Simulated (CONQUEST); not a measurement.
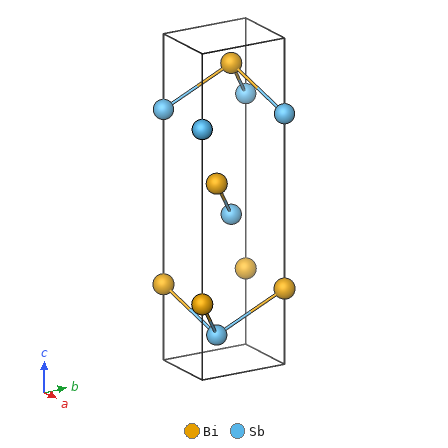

System: BiSb, space group R3m (No. 160). The picture shows the conventional cell.

Structure:
```yaml
crystal:
  lattice:
    - [4.45259, 0.00000, 0.00000]
    - [0.00000, 7.71211, 0.00000]
    - [0.00000, 0.00000, 11.92545]
  atoms:
    - { symbol: Bi, position: [0.00000, 0.00000, 0.76803] }
    - { symbol: Bi, position: [0.00000, 0.33333, 0.43470] }
    - { symbol: Bi, position: [0.00000, 0.66667, 0.10137] }
    - { symbol: Bi, position: [0.50000, 0.16667, 0.10137] }
    - { symbol: Bi, position: [0.50000, 0.50000, 0.76803] }
    - { symbol: Bi, position: [0.50000, 0.83333, 0.43470] }
    - { symbol: Sb, position: [0.00000, 0.00000, 0.23197] }
    - { symbol: Sb, position: [0.00000, 0.33333, 0.89864] }
    - { symbol: Sb, position: [0.00000, 0.66667, 0.56530] }
    - { symbol: Sb, position: [0.50000, 0.16667, 0.56530] }
    - { symbol: Sb, position: [0.50000, 0.50000, 0.23197] }
    - { symbol: Sb, position: [0.50000, 0.83333, 0.89864] }
```

Method: DFT in numerical atomic orbitals with pseudopotentials, no spin polarisation; energies at scaled volumes of the given cell, shape and fractions fixed, counted from the fit's minimum, third-order Birch-Murnaghan fit (CONQUEST 1.3). Level: PBE.

| setting | value |
| --- | --- |
| k mesh | 6×4×3 |
| occupations | Fermi–Dirac |
| smearing width | 0.05 eV |
| potentials | PseudoDojo NC PBE |
| program settings | basis DZP, grid points 48,72,120 |

Predict the energy and pressure against volume. The volume takes the values 32.08, 32.76, 33.44, 34.13, 34.81, 35.49, 36.17 Å³/atom.

A third-order Birch–Murnaghan fit gives V0 = 35.05 Å³/atom, B0 = 45.8 GPa and B′ = 4.5. The energy is 42.42 meV/atom at volume 32.08 Å³/atom and 4.87 meV/atom at 36.17 Å³/atom; the lowest computed point is at volume 34.81 Å³/atom (0.14 meV/atom). The pressure falls from 5.01 GPa at volume 32.08 Å³/atom to −1.33 GPa at 36.17 Å³/atom, and changes sign near 35.07 Å³/atom.

| volume (Å³/atom) | energy (meV/atom) | pressure (GPa) |
| --- | --- | --- |
| 32.08 | 42.42 | 5.01 |
| 32.76 | 24.08 | 3.51 |
| 33.44 | 11.54 | 2.39 |
| 34.13 | 3.74 | 1.29 |
| 34.81 | 0.14 | 0.37 |
| 35.49 | 0.78 | −0.60 |
| 36.17 | 4.87 | −1.33 |

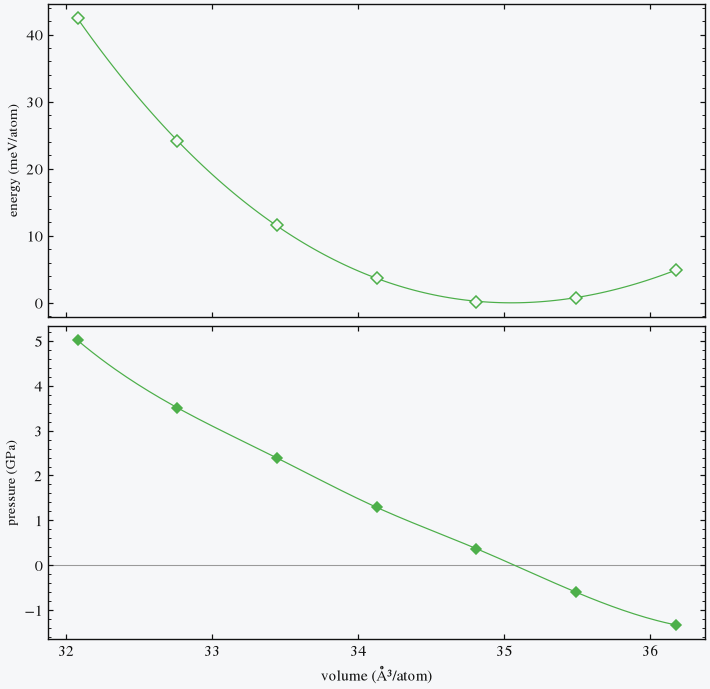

Note: spin-orbit coupling left out, heavy elements; shape and atomic fractions are frozen while scaling, which makes layered, chain and framework solids too stiff.

Cost: the PBE equation of state behind this took 16 min on one thread of Intel Xeon Platinum 8488C (Sapphire Rapids). The host was shared with other jobs, which can slow a run.
